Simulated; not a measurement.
System: GaF (model structure), space group Cmcm.

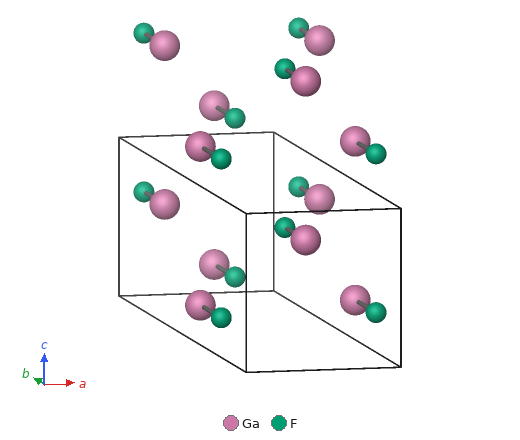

The structure (gallium pink, fluorine teal). 1×1×2 conventional cells are drawn. Some periodic images of atoms are drawn too.

Symmetry: Cmcm, No. 63, orthorhombic system. The conventional cell has a = 3.604 Å, b = 12.617 Å, c = 3.634 Å, α = 90.00°, β = 90.00°, γ = 90.00°. Nearest to Ga lie 1 F at 2.06 Å. Nearest to F lie 1 Ga at 2.06 Å. All Cl replaced by F and In replaced by Ga in the Cmcm structure of InCl. Farther neighbours and most contacts between anions are not listed.

```cif
data_structure
_symmetry_space_group_name_H-M 'P 1'
_symmetry_Int_Tables_number 1
_cell_length_a 6.5611
_cell_length_b 6.5611
_cell_length_c 3.6344
_cell_angle_alpha 90.000
_cell_angle_beta 90.000
_cell_angle_gamma 148.114
_cell_volume 82.64
loop_
_atom_site_label
_atom_site_type_symbol
_atom_site_fract_x
_atom_site_fract_y
_atom_site_fract_z
_atom_site_occupancy
Ga1 Ga 0.64032 0.35968 0.25000 1
Ga2 Ga 0.35968 0.64032 0.75000 1
F3 F 0.19603 0.80397 0.75000 1
F4 F 0.80397 0.19603 0.25000 1
```

Method: DFT, PBE, plane-wave PAW, default files, scalar-relativistic, independent-particle optical response without local fields. Run with response mesh 12×12×12, line width 0.15 eV, cutoff 420 eV, fixed occupations, geometry relaxed. Excitons and phonon-assisted transitions are missing, and so are local fields; PBE gaps are as a rule too small, which pulls the onset down and ε∞ up.

Predict the Im ε against photon energy.

Light drives vertical transitions, so the absorption sets in only above the least direct gap, 2.24 eV, apart from the broadening. Distinct peaks of the Im ε (E ∥ x) stand at 3.6 and 5.0 eV; the one at 3.6 eV is strongest. It passes 3 % of its top at 3.05 eV.

The Im ε has structure finer than the step of the table below, so its rows give means over 2.5 eV, whole bins alone (the curve runs from 0 to 30 eV). Peaks (eV: height): E ∥ x 3.60: 8.48, 5.00: 5.64; E ∥ y 4.20: 7.02, 7.65: 3.77; E ∥ z 3.75: 8.41.

Table of Im ε by photon energy; means over each step:

```csv
photon energy (eV),E ∥ x,E ∥ y,E ∥ z
2.5,1.63,0.637,1.87
5.0,4.92,5.17,4.99
7.5,2.34,3.08,2.26
10.0,1.44,1.52,1.38
12.5,0.465,0.673,0.557
15.0,0.507,0.469,0.441
17.5,0.548,0.560,0.558
20.0,0.510,0.480,0.514
22.5,0.339,0.265,0.344
25.0,0.266,0.258,0.270
27.5,0.223,0.194,0.217
```

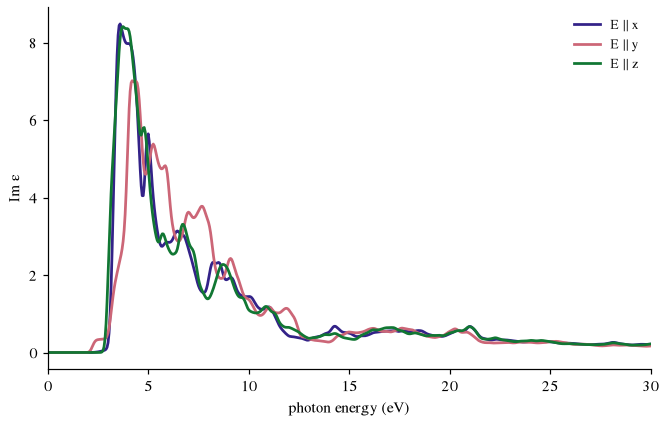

Im ε, plotted against photon energy.

Measured cost: 5.6 min on 2 threads of Arm Neoverse V2, shared host (SCF and optical response, PBE, GaF, 4 atoms, k-mesh 7×7×6, cutoff 420 eV, dense mesh 12×12×12).

[Logs are printed without paths, hosts, clocks, repeated set-up lines and the standing remarks that a program may print on its own settings, such as how far it seeks lower states.]

[Hosts, paths, dates, database ids (printed as entryN), source tags and the programs' standing remarks are cut or masked in the printed files.]
